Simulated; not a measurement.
# CH2BNSe: reading failed and doubtful runs

3 inputs were typed for CH2BNSe. Each is run as it stands; the log then has to tell whether the result can be used.

Program: an electronic-structure code, Gaussian basis. Level of theory: the settings change from run to run. These are calculated values, not measurements.

### Step 1. The relaxed structure

The structure was relaxed beforehand with PBE0-D4 in a triple-zeta def2 set.

SMILES `B1N=C[Se]1`, 6 atoms, charge 0, spin multiplicity 1.

Atoms are counted from 1 here; the program's logs count them from 0.

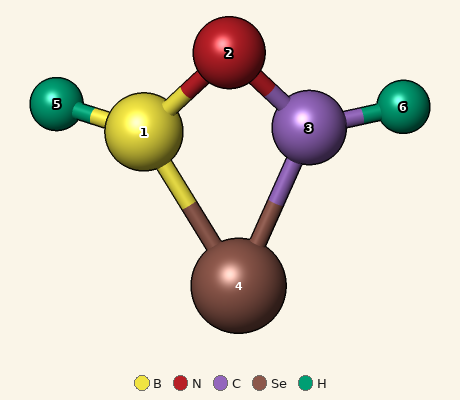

The geometry (boron yellow, nitrogen red, carbon purple, selenium brown, hydrogen teal); atoms are numbered from 1 in the order of the file.

### Step 2. Try 1

Contents of in.yaml:

```yaml
crystal:
  periodic: [false, false, false]
  atoms:
    - {symbol: B, position_ang: [-0.467034, 0.703614, -0.422565]}
    - {symbol: N, position_ang: [0.687661, 0.740930, 0.453123]}
    - {symbol: C, position_ang: [0.510862, -0.526537, 0.536611]}
    - {symbol: Se, position_ang: [-1.324644, -1.021606, 0.107990]}
    - {symbol: H, position_ang: [-0.647570, 1.323874, -1.419911]}
    - {symbol: H, position_ang: [1.282825, -1.284373, 0.698552]}
basis:
  gaussian: {orbitals: 6-31G}
total_charge: -1
magnetization: {spin_polarized: true, initial_magnetization: 1}
hamiltonian: {xc: {name: wB97M-V}, dispersion: d4}
```

Run with:

```sh
> dft run in.yaml --threads 2 --pin off --events-out ev --progress --plain --max-ram 4352MiB
```

Log:

```text
Error: invalid value for `hamiltonian.dispersion`: no damping is tabulated for this functional; type it, or the functional that lends it
```

It took 0.05 s on 2 threads of Intel Xeon 6975P-C, shared host.

**Diagnosis.** The program refused the input. The dispersion term doesn't go with the functional. It also asks for charge -1 and multiplicity 2, another species or state than the molecule above. Cure: leave the dispersion key out, since this functional holds its own nonlocal correlation, and set charge and spin to those of the species named.

### Step 3. Try 2

Contents of in.yaml:

```yaml
crystal:
  periodic: [false, false, false]
  atoms:
    - {symbol: B, position_ang: [-0.498138, 0.675976, -0.310009]}
    - {symbol: N, position_ang: [0.668934, 0.780239, 0.518471]}
    - {symbol: C, position_ang: [0.524570, -0.495384, 0.587813]}
    - {symbol: Se, position_ang: [-1.417869, -1.146133, 0.215965]}
    - {symbol: H, position_ang: [-0.684315, 1.438711, -1.427242]}
    - {symbol: H, position_ang: [1.356033, -1.178684, 0.610981]}
basis:
  gaussian: {orbitals: 6-31G}
magnetization: {spin_polarized: true, initial_magnetization: 1}
hamiltonian: {xc: {name: B3LYP5}}
output: {forces: true}
```

Launched as before.

Log:

```text
Error: a molecule whose nuclei and cores have a total charge of 54 cannot have a net charge of 0 together with 1 unpaired electrons
```

It took 0.05 s on 2 threads of Intel Xeon 6975P-C, shared host.

**Diagnosis.** The program refused the input. The number of unpaired electrons doesn't fit the electron count. Its coordinates are also moved off the relaxed structure. Fix: make charge and initial_magnetization agree: an even electron count takes an even number of unpaired electrons.

### Step 4. Try 3

Contents of in.yaml:

```yaml
crystal:
  periodic: [false, false, false]
  atoms:
    - {symbol: B, position_ang: [-0.467034, 0.703614, -0.422565]}
    - {symbol: N, position_ang: [0.687661, 0.740930, 0.453123]}
    - {symbol: C, position_ang: [0.510862, -0.526537, 0.536611]}
    - {symbol: Se, position_ang: [-1.324644, -1.021606, 0.107990]}
    - {symbol: H, position_ang: [-0.647570, 1.323874, -1.419911]}
    - {symbol: H, position_ang: [1.282825, -1.284373, 0.698552]}
basis:
  gaussian: {orbitals: x2c-TZVPPall}
magnetization: {spin_polarized: true, initial_magnetization: 4}
hamiltonian: {xc: {name: wB97X}}
```

Same command.

Log:

```text
Functional definition: wB97X
  name "wB97X"
  cite "Chai & Head-Gordon, J. Chem. Phys. 128, 084106 (2008) doi:10.1063/1.2834918"
  cite "Becke, J. Chem. Phys. 107, 8554 (1997) doi:10.1063/1.475007"
  parameter omega = 0.3/bohr
  parameter cx = 0.157706
  parameter cx1 = 0.726479
  parameter cx2 = 1.04760
  parameter cx3 = -5.70635
  parameter cx4 = 13.2794
  parameter css1 = -4.33879
  parameter css2 = 18.2308
  parameter css3 = -31.7430
  parameter css4 = 17.2901
  parameter cos1 = 2.37031
  parameter cos2 = -11.3995
  parameter cos3 = 6.58405
  parameter cos4 = -3.78132
  # The coefficients of nought are those of the uniform gas.
  exchange = spin_sum(e_x_unif_sr(omega)*poly(b97_u_x, 1 - cx, cx1, cx2, cx3, cx4)) + cx*exact_x_sr(omega)
      + exact_x_lr(omega)
  correlation = spin_sum(e_c_pw_same_spin*poly(b97_u_same, 1, css1, css2, css3, css4))
      + integral(e_c_pw_opposite_spin*poly(b97_u_opposite, 1, cos1, cos2, cos3, cos4))
1031 factors; their error is unknown
217 factors; integrals over basis functions are off by at most 1.0e-5 eV
mean field evaluation 1: about -69341.0098 eV, gradient 4.3e1 eV
mean field evaluation 2: about -69313.6281 eV, gradient 8.2e1 eV
mean field evaluation 4: about -69349.5572 eV, gradient 4.9e0 eV
mean field evaluation 8: about -69349.8393 eV, gradient 8.7e-1 eV
mean field evaluation 16: about -69350.8408 eV, gradient 1.5e-2 eV
mean field -69350.84081027 eV, -2548.5963920893 hartree, gradient 2.7e-5 eV, S^2 6.017226; 4 other end points of the search recorded, 0 dependent functions left out
reference -69350.84079127 eV, -2548.5963913909 hartree; 29, 25 occupied and 140, 144 virtual orbitals, 1031 factors
Total energy: -69350.84079127 eV, -2548.5963913909 hartree
Relativity: scalar
```

It took 20 s on 2 threads of Intel Xeon 6975P-C, shared host; peak memory 0.85 GiB.

**Diagnosis.** It ended without an error, which proves nothing about the input. The spin is set far too high for this molecule. It asks for 4 unpaired electrons; the ground state has 0. Its energy belongs to an excited spin state, not the ground state. Cure: set initial_magnetization back to that of the ground state.

### Step 5. Summary

```tsv
try	level	ended	cause	time
1	wB97M-V/6-31G	refused	the dispersion term doesn't go with the functional	0.05 s
2	B3LYP5/6-31G	refused	the number of unpaired electrons doesn't fit the electron count	0.05 s
3	wB97X/x2c-TZVPPall	converged	the spin is set far too high for this molecule	20 s
```

2 refused, 1 converged. A refusal costs next to no computing time. The dangerous case is the input that converges on a wrong geometry, charge, spin, basis or grid: often only a look at the input shows it.
